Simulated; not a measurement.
# Single-point calculation of Rh

Rh (slab, 12 atoms in the cell), computed with DFT PBE+D3(BJ), scalar-relativistic, plane waves, PAW, PAW set soft_1, no spin polarisation.

The structure derives from an entry of the Crystallography Open Database.

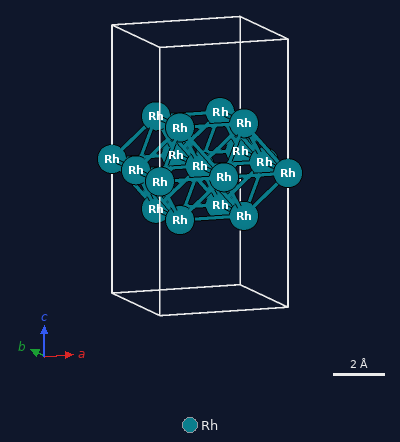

Figure 1. The structure (ball-and-stick view of the cell of the calculation, with the vacuum cut short, seen slightly off an axis). An atom can appear more than once, as a periodic image.

### Summary

```json
{"quantity": "outcome", "value": "converged"}
{"quantity": "electrons treated", "value": "204"}
{"quantity": "free energy", "value": "−76831.6168 eV"}
{"quantity": "work function, top face", "value": "4.94 eV"}
{"quantity": "work function, bottom face", "value": "4.94 eV"}
{"quantity": "Fermi energy", "value": "2.045 eV"}
{"quantity": "gap on the k-point mesh", "value": "none (metallic)"}
{"quantity": "work function (upper face)", "value": "4.94 eV"}
{"quantity": "largest force (length of the vector)", "value": "0.016 eV/Å"}
{"quantity": "hardware", "value": "2 threads of Arm Neoverse V2, 24 GiB of memory available, shared host"}
{"quantity": "wall time", "value": "31 s (CPU time 58 s)"}
{"quantity": "peak memory", "value": "1.2 GiB"}
```

### The input
```yaml
crystal:
  lattice:
    - [5.3650160441, 0.0, 0.0]
    - [0.0, 5.3650160441, 0.0]
    - [0.0, 0.0, 22.4874012803]
  atoms:
    - { symbol: Rh, position: [0.25, 0.25, 0.177877379] }
    - { symbol: Rh, position: [0.25, 0.75, 0.177877379] }
    - { symbol: Rh, position: [0.75, 0.25, 0.177877379] }
    - { symbol: Rh, position: [0.75, 0.75, 0.177877379] }
    - { symbol: Rh, position: [0.0, 0.0, 0.2598726471] }
    - { symbol: Rh, position: [0.0, 0.5, 0.2598726471] }
    - { symbol: Rh, position: [0.5, 0.0, 0.2598726471] }
    - { symbol: Rh, position: [0.5, 0.5, 0.2598726471] }
    - { symbol: Rh, position: [0.25, 0.25, 0.3418536977] }
    - { symbol: Rh, position: [0.25, 0.75, 0.3418536977] }
    - { symbol: Rh, position: [0.75, 0.25, 0.3418536977] }
    - { symbol: Rh, position: [0.75, 0.75, 0.3418536977] }
basis:
  ecutwfc: 420
kpoints:
  mp_grid: { grid: [5, 5, 1] }
hamiltonian:
  xc: pbe
  pseudopotentials: { kind: paw, paw: { folder: soft_1 } }
  dispersion: d3bj
scf:
  occupations: { method: gaussian, width: 0.1 }
output:
  forces: true
  eigenvalues: true
efield:
  axis: 3
  dipole_correction: true
  ramp_width: 0.04
```

Command:
```bash
dft run input.yaml --threads 2 --pin off --max-ram 6144MiB --backend cpu --events-out ev --progress --plain --runs-dir out
```

### Log
```
Engine: dft, aarch64-unknown-linux-gnu
Pseudopotentials: kind: paw
Pseudopotential: Rh, paw, valence charge 17, recommended cutoff 420 eV (normal), [file]
Functional definition: PBE
  parameter kappa = 0.804
  parameter beta = 0.06672455060314922
  exchange = pbe_x(kappa = kappa, mu = beta*pi^2/3)
  correlation = pbe_c(beta = beta)
Crystal: 12 atoms, lattice volume = 647.264 Å³
Basis set: ecut = 420 eV, 12603 PW (Γ), exchange–correlation on 72×72×320 points (8 copies of the dense FFT grid, shifted against one another)
Bands: 123, of which v1, the nominal top of the filled ones, is band 102 counted from 1 (101 counted from 0)
Symmetry: 32 space group operations
Space group: P4mm (ITA 99), of the structure as read, at distance tolerance 8.7e-5 Å
k-points: 6 of 25
Non-local potential: Rh, projectors of the file, l = 0: 3, l = 1: 2, l = 2: 2, l = 3: 1
PAW form: soft (Blöchl's): semilocal exchange-correlation on the pseudo side does not see the compensation charge
PAW one-centre angular grid: Rh, 590 points (default); XC on 64 Gauss nodes
Initial density: superposition of atomic densities (neutral atoms: chi_scale 0, normalization atom)
Initial wavefunctions: pseudopotential atomic-orbital guess
Functional: x = pbe(κ = 0.804, μ = 0.2195149727645171), c = pbe(β = 0.06672455060314922)
SCF iter   1: F=—  HF=-76836.801718 eV  |F-HF|=—  |Δ(HF+E_count)|=         —  Δρ=4.68e-2  dr2=1.84e1  ethr=3.10e-3  p=0.000 e·Å  D=1.15e-5 V/Å  ΔV_dip=-0.00 eV  dr2_dipole=1.01e-9  V_vac-E_F(+/−)=5.78/5.78 eV  ⟨swp⟩=8.3  Hψ=3211  notcnv=0  defer=5
efield: sawtooth ramp at fractional position 0.7399 (placed from the atoms, in the widest stretch of the axis that holds none; the zero of the levels goes with the place), width 0.0400; the density the first Hamiltonian is built on has a dipole p = 0.000 e·Å; the dipole correction subtracts the counter field D = 1.15e-5 V/Å, which shifts the + side's vacuum level by -0.00 eV against the − side's; the planar-averaged density in the ramp window peaks in size at 4.0e-5 e/Å³
preconditioner: auto → LDOS  [metal: Δε(μ)=0.007 eV  Ē_g=5.381 eV  σ=0.100 eV  W_gap=0.04  n_scr=112 (ndim 8)  ℏωp=15.2 eV  f_vac=0.666  D(μ)=16.36/eV (n_scr^D=102)  β→1.0]
SCF iter   2: F=—  HF=-76841.386109 eV  |F-HF|=—  |Δ(HF+E_count)|=    4.58e0  Δρ=6.39e-2  dr2=3.33e1  ethr=3.10e-3  p=-0.001 e·Å  D=-1.55e-4 V/Å  ΔV_dip=0.00 eV  dr2_dipole=1.26e-3  V_vac-E_F(+/−)=5.03/5.03 eV  ⟨swp⟩=3.7  Hψ=1939  notcnv=0  defer=55
SCF iter   3: F=—  HF=-76832.146666 eV  |F-HF|=—  |Δ(HF+E_count)|=    9.24e0  Δρ=1.64e-2  dr2=1.86e0  ethr=3.10e-3  p=-0.001 e·Å  D=-2.67e-4 V/Å  ΔV_dip=0.01 eV  dr2_dipole=3.26e-4  V_vac-E_F(+/−)=5.23/5.22 eV  ⟨swp⟩=3.0  Hψ=1846  notcnv=0  defer=49
SCF iter   4: F=—  HF=-76831.624880 eV  |F-HF|=—  |Δ(HF+E_count)|=   5.22e-1  Δρ=2.94e-3  dr2=6.41e-2  ethr=9.09e-4  p=-0.000 e·Å  D=-2.71e-5 V/Å  ΔV_dip=0.00 eV  dr2_dipole=1.80e-5  V_vac-E_F(+/−)=5.07/5.07 eV  ⟨swp⟩=2.8  Hψ=1504  notcnv=0  defer=52
SCF iter   5: F=—  HF=-76831.616340 eV  |F-HF|=—  |Δ(HF+E_count)|=   8.54e-3  Δρ=7.85e-4  dr2=9.28e-3  ethr=3.14e-5  p=-0.000 e·Å  D=-1.23e-4 V/Å  ΔV_dip=0.00 eV  dr2_dipole=7.81e-6  V_vac-E_F(+/−)=5.04/5.04 eV  ⟨swp⟩=2.3  Hψ=1081  notcnv=0  defer=52
SCF iter   6: F=—  HF=-76831.617401 eV  |F-HF|=—  |Δ(HF+E_count)|=   1.06e-3  Δρ=3.56e-4  dr2=1.14e-3  ethr=4.55e-6  p=0.000 e·Å  D=5.96e-5 V/Å  ΔV_dip=-0.00 eV  dr2_dipole=2.02e-5  V_vac-E_F(+/−)=4.96/4.96 eV  ⟨swp⟩=2.0  Hψ=1040  notcnv=0  defer=52
SCF iter   7: F=—  HF=-76831.617359 eV  |F-HF|=—  |Δ(HF+E_count)|=   4.16e-5  Δρ=1.22e-4  dr2=2.46e-4  ethr=5.56e-7  p=-0.000 e·Å  D=-5.12e-5 V/Å  ΔV_dip=0.00 eV  dr2_dipole=6.90e-6  V_vac-E_F(+/−)=4.95/4.95 eV  ⟨swp⟩=3.3  Hψ=1443  notcnv=0  defer=52
SCF iter   8: F=—  HF=-76831.617310 eV  |F-HF|=—  |Δ(HF+E_count)|=   4.96e-5  Δρ=3.79e-5  dr2=1.19e-5  ethr=1.21e-7  p=0.000 e·Å  D=8.60e-6 V/Å  ΔV_dip=-0.00 eV  dr2_dipole=1.32e-7  V_vac-E_F(+/−)=4.94/4.94 eV  ⟨swp⟩=2.2  Hψ=1045  notcnv=0  defer=52
SCF iter   9: F=—  HF=-76831.616818 eV  |F-HF|=—  |Δ(HF+E_count)|=   4.92e-4  Δρ=1.80e-5  dr2=2.26e-6  ethr=5.86e-9  p=0.000 e·Å  D=5.05e-7 V/Å  ΔV_dip=-0.00 eV  dr2_dipole=2.34e-9  V_vac-E_F(+/−)=4.94/4.94 eV  ⟨swp⟩=3.3  Hψ=1459  notcnv=0  defer=52
SCF iter  10: F=—  HF=-76831.616820 eV  |F-HF|=—  |Δ(HF+E_count)|=   1.28e-6  Δρ=6.59e-6  dr2=4.36e-7  ethr=1.11e-9  p=0.000 e·Å  D=5.52e-7 V/Å  ΔV_dip=-0.00 eV  dr2_dipole=1.50e-9  V_vac-E_F(+/−)=4.94/4.94 eV  ⟨swp⟩=2.2  Hψ=1032  notcnv=0  defer=52
SCF iter  11: F=-76831.616820 eV  HF=-76831.616820 eV  |F-HF|=2.58e-7  |Δ(HF+E_count)|=   2.36e-7  Δρ=2.16e-6  dr2=4.64e-8  ethr=4.90e-11  p=0.000 e·Å  D=3.21e-7 V/Å  ΔV_dip=-0.00 eV  dr2_dipole=4.80e-11  V_vac-E_F(+/−)=4.94/4.94 eV  ⟨swp⟩=32.8  Hψ=3716  notcnv=0
the search or the solves at the SCF's close seem to have found levels that the self-consistency loop had missed (the run counts 2). By its estimate they hold under 1e-12 electrons; where the run keeps them, the occupations were computed again with them
SCF 1 converged in 11 iterations: F = -76831.616820 eV  dr2 = 4.64e-8
  greatest PAW one-centre occupation: 1.000 electrons in one spin orbital (limit 2), on the Rh atom at site 7 (counted from 0), in its partial waves of l = 0
```

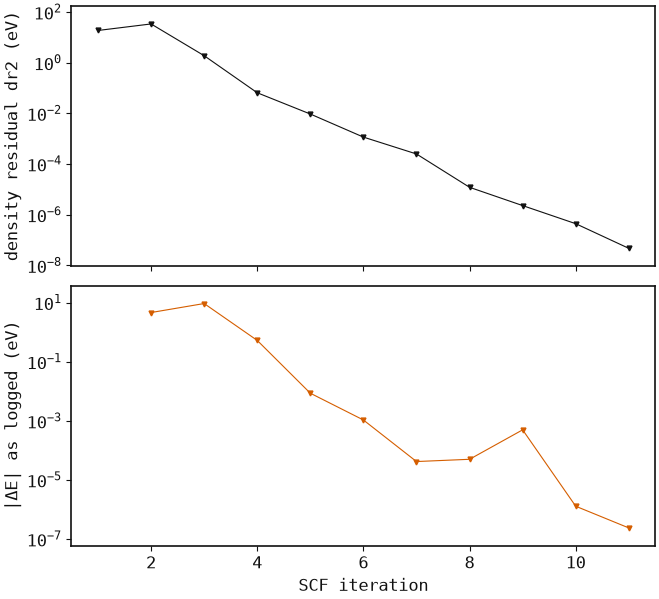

Figure 2. Convergence of the self-consistent field: density residual dr2 and size of the energy change against the SCF iteration. The residual falls almost steadily, with no more than small rises.

```
SCF converged after 11 iterations
Free energy (F): -76831.616820 eV
Harris-Foulkes:  -76831.616820 eV  (|F-HF|=2.58e-7)
Internal energy: -76831.516573 eV  (E = F + TS)
E sigma→0 (E₀):  -76831.566696 eV
Entropy (-TS):   -0.100247 eV (-8.354 meV/atom)
Fermi energy:    2.045217 eV
Dipole field:    D = -0.000005 V/Å  (p = -0.000017 e·Å, saw-weighted, corrected)
Work function:   Φ+ = 4.9390 eV   Φ− = 4.9389 eV
Levels:          The Fermi level and band energies are counted from a zero that moves with the ramp; work functions are not
--- Per-component energies (eV) ---
  E_band       = -5091.594964
  E_kinetic    = 6437.424594
  E_local      = -302275.072190  (includes V_loc(G=0)·N_el)
  E_nonlocal   = 3593.615711
  E_hartree    = 146823.901851
  E_xc         = -2408.991320
  E_vxc        = -3021.225161  (∫ρ·V_xc dr)
  E_paw        = -43244.854042  (= ΣΔE_a)
  E_vpaw       = -3474.107591  (= ΣTr[D̂ρ^β])
  E_aug_tail   = 0.000465  (compensation charges beyond the density's cutoff)
  E_efield     = 0.000000  (sawtooth field / dipole correction)
  E_vefield    = 0.000000  (∫n·V_field dr)
  E_ewald      = 114247.268654
  E_disp       = -4.810296  (pairwise vdW)
  E_smearing   = -0.100247  (= −TS)
  E_closure    = -0.000000  (closes the sum)
  Σ components = -76831.616820   (vs F -76831.616820, Δ=0.00e0)
--- Forces (eV/Å), atoms counted from 1 ---
  atom   1  Rh     0.00000000     0.00000000     0.01606865
  atom   2  Rh     0.00000000     0.00000000     0.01606865
  atom   3  Rh     0.00000000     0.00000000     0.01606865
  atom   4  Rh     0.00000000     0.00000000     0.01606865
  atom   5  Rh    -0.00000000     0.00000000    -0.00227558
  atom   6  Rh    -0.00000000     0.00000000    -0.00227558
  atom   7  Rh    -0.00000000     0.00000000    -0.00227558
  atom   8  Rh    -0.00000000     0.00000000    -0.00227558
  atom   9  Rh    -0.00000000     0.00000000    -0.01380193
  atom  10  Rh    -0.00000000     0.00000000    -0.01380193
  atom  11  Rh    -0.00000000     0.00000000    -0.01380193
  atom  12  Rh    -0.00000000     0.00000000    -0.01380193
  max |Σ_I F_I| component: 3.55e-5 eV/Å
--- Band table (eV; the first three rows and the last of 6) ---
  k-point 0: bands = ["-76.8710", "-76.8254", "-76.8254", "-76.7868", "-76.2076", "-76.2010", "-76.1685", "-76.1685", "-76.1681", "-76.1681", "-76.1299", "-76.1295", "-45.0099", "-45.0099", "-44.9515", "-44.9515", "-44.8208", "-44.8075", "-44.8075", "-44.6416", "-44.5690", "-44.5690", "-44.5139", "-44.5139", "-44.3212", "-44.3212", "-44.2760", "-44.2760", "-44.2255", "-44.2255", "-44.1916", "-44.1916", "-44.0453", "-43.9999", "-43.9999", "-43.9651", "-43.9587", "-43.9393", "-43.9393", "-43.9370", "-43.9206", "-43.9206", "-43.8990", "-43.8990", "-43.8868", "-43.8868", "-43.8861", "-43.8861", "-4.8895", "-3.8377", "-3.6585", "-3.5365", "-3.4607", "-3.4607", "-3.3357", "-3.3357", "-3.3318", "-3.2002", "-3.2002", "-2.8928", "-2.3497", "-2.1195", "-1.6986", "-1.6986", "-1.2740", "-1.2740", "-1.1695", "-1.1695", "-1.1410", "-0.9256", "-0.9256", "-0.7322", "-0.7322", "-0.7048", "-0.7048", "-0.5430", "-0.5430", "-0.4710", "-0.4710", "-0.4664", "-0.4664", "0.4022", "0.7135", "0.7135", "0.8862", "0.8862", "0.8942", "1.2881", "1.2959", "1.2959", "1.4220", "1.6208", "1.6208", "1.8363", "1.8363", "2.0857", "2.1746", "2.1746", "2.3081", "2.3628", "2.3757", "2.3757", "2.3802", "2.6048", "2.6048", "2.7286", "2.7540", "2.7540", "2.9762", "3.5519", "3.5545", "3.6178", "3.6178", "4.4683", "4.8354", "4.8354", "4.9265", "4.9265", "6.8034", "7.0504", "7.0504", "7.1434", "7.6445"]
  k-point 1: bands = ["-76.8667", "-76.8298", "-76.8217", "-76.7905", "-76.2038", "-76.1979", "-76.1720", "-76.1714", "-76.1649", "-76.1644", "-76.1336", "-76.1332", "-45.0029", "-44.9710", "-44.9549", "-44.9134", "-44.8149", "-44.8020", "-44.7941", "-44.6611", "-44.6162", "-44.5647", "-44.5638", "-44.5193", "-44.3038", "-44.2823", "-44.2643", "-44.2394", "-44.2316", "-44.1973", "-44.1972", "-44.1786", "-44.0332", "-43.9961", "-43.9886", "-43.9728", "-43.9627", "-43.9614", "-43.9472", "-43.9463", "-43.9377", "-43.9240", "-43.9221", "-43.9173", "-43.9157", "-43.8978", "-43.8895", "-43.8878", "-4.6466", "-3.6634", "-3.5077", "-3.4671", "-3.3285", "-3.2325", "-3.2224", "-3.2167", "-3.1781", "-3.1396", "-3.0695", "-2.7302", "-2.1524", "-2.0471", "-1.9746", "-1.5374", "-1.5093", "-1.3572", "-1.3344", "-1.2879", "-1.1041", "-1.0464", "-1.0148", "-0.7794", "-0.6755", "-0.6658", "-0.6054", "-0.5370", "-0.4867", "-0.4864", "-0.4552", "-0.4385", "0.0411", "0.1453", "0.6104", "0.6126", "0.7622", "0.8082", "0.8490", "0.9596", "1.2579", "1.3194", "1.5126", "1.5726", "1.6141", "1.6338", "1.7091", "1.7383", "1.7497", "1.9060", "2.0411", "2.0449", "2.2099", "2.2839", "2.4566", "2.5260", "2.5672", "2.5855", "2.6151", "2.8315", "2.8643", "2.8949", "2.9910", "3.0670", "3.2769", "4.7493", "5.1160", "5.2793", "5.3338", "5.8680", "6.8684", "7.0027", "7.0162", "7.4153", "7.8564"]
  k-point 2: bands = ["-76.8553", "-76.8412", "-76.8121", "-76.8002", "-76.1940", "-76.1897", "-76.1818", "-76.1797", "-76.1552", "-76.1548", "-76.1433", "-76.1428", "-44.9856", "-44.9668", "-44.8669", "-44.8119", "-44.8025", "-44.7962", "-44.7571", "-44.7324", "-44.7070", "-44.6808", "-44.5502", "-44.5332", "-44.2743", "-44.2488", "-44.2388", "-44.2139", "-44.1799", "-44.1431", "-44.1309", "-44.1189", "-44.0567", "-44.0509", "-44.0229", "-44.0167", "-43.9897", "-43.9855", "-43.9729", "-43.9659", "-43.9632", "-43.9524", "-43.9412", "-43.9378", "-43.9087", "-43.8981", "-43.8946", "-43.8908", "-4.0660", "-3.6012", "-3.1875", "-3.1618", "-3.0316", "-3.0257", "-2.9708", "-2.7865", "-2.7114", "-2.7085", "-2.6963", "-2.6610", "-2.6398", "-2.4001", "-2.1446", "-1.8457", "-1.7166", "-1.6002", "-1.5545", "-1.2178", "-0.9770", "-0.8607", "-0.8302", "-0.6734", "-0.4196", "-0.4014", "-0.3966", "-0.3892", "-0.3790", "-0.2772", "-0.2510", "0.0337", "0.0916", "0.1630", "0.1804", "0.2332", "0.2567", "0.3490", "0.4764", "0.9592", "1.0329", "1.0335", "1.0553", "1.1269", "1.1612", "1.2076", "1.2957", "1.4453", "1.4965", "1.5894", "1.5945", "1.6503", "1.7390", "2.0461", "2.0534", "2.0966", "2.2369", "2.3505", "2.4116", "2.4722", "2.7631", "2.7645", "2.8978", "2.9650", "3.9864", "5.0481", "5.6477", "6.1487", "6.3341", "6.4685", "6.4930", "6.7258", "7.6477", "7.6705", "8.2039"]
  k-point 5: bands = ["-76.8404", "-76.8271", "-76.8271", "-76.8144", "-76.1805", "-76.1778", "-76.1684", "-76.1684", "-76.1671", "-76.1671", "-76.1565", "-76.1557", "-44.8438", "-44.8438", "-44.8310", "-44.8202", "-44.7769", "-44.7607", "-44.7607", "-44.7315", "-44.7190", "-44.7020", "-44.6932", "-44.6932", "-44.1548", "-44.1533", "-44.1533", "-44.1518", "-44.1326", "-44.1326", "-44.1152", "-44.1127", "-44.0510", "-44.0450", "-44.0334", "-44.0274", "-44.0274", "-44.0202", "-44.0202", "-44.0144", "-43.9743", "-43.9704", "-43.9641", "-43.9641", "-43.9588", "-43.9588", "-43.9556", "-43.9432", "-3.2256", "-2.8044", "-2.8044", "-2.7558", "-2.5249", "-2.5039", "-2.4837", "-2.4837", "-2.4699", "-2.3413", "-2.3252", "-2.2680", "-2.2680", "-1.9758", "-1.8503", "-1.8503", "-1.7677", "-1.7531", "-1.7531", "-1.2763", "-1.1259", "-1.0984", "-0.9083", "-0.9083", "-0.7740", "-0.7733", "-0.7216", "-0.7216", "-0.3754", "-0.2157", "0.0427", "0.0427", "0.0457", "0.0457", "0.2068", "0.2496", "0.2496", "0.4197", "0.5943", "0.6137", "0.6137", "0.6783", "0.7440", "0.7444", "0.7916", "0.7916", "0.9591", "1.0852", "1.1157", "1.2349", "1.2349", "1.3823", "1.5775", "1.6688", "1.6707", "1.7699", "1.7699", "1.9740", "1.9740", "2.5091", "2.5969", "2.5969", "2.6410", "2.6457", "3.0393", "3.9104", "3.9104", "5.0461", "5.4273", "6.4955", "6.4955", "7.5796", "7.6477", "8.4952", "8.6422"]
```

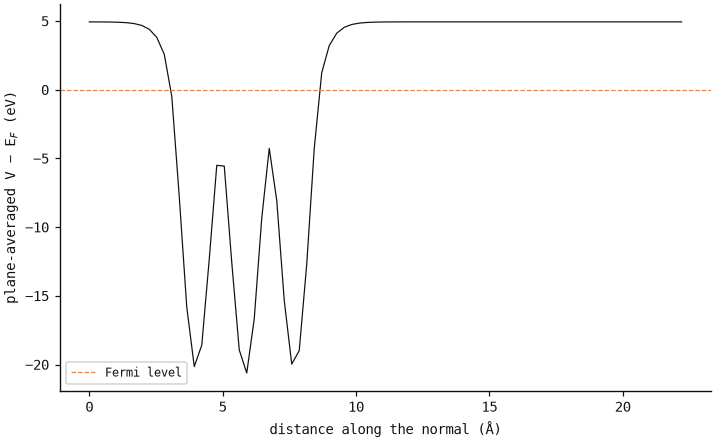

Figure 3. Plane average of the electrostatic potential energy of an electron across the cell, from the Fermi level. The vacuum level lies 4.94 eV above the Fermi level.

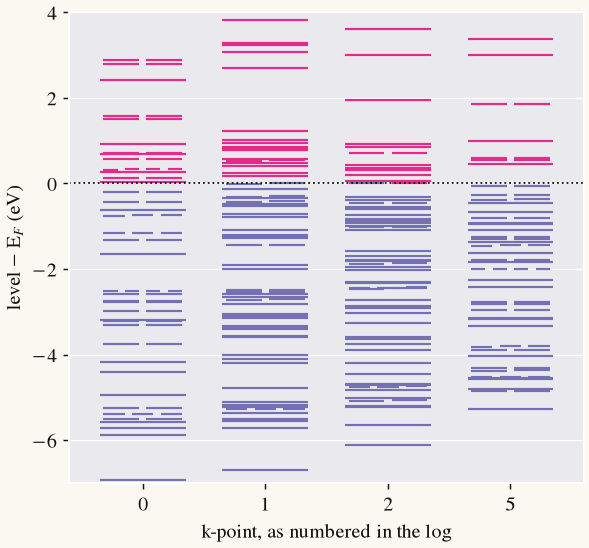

Figure 4. Kohn–Sham levels near the Fermi level (dotted) at the few k-points that the log prints; levels within 0.02 eV of each other stand side by side. The system is metallic on the full mesh.
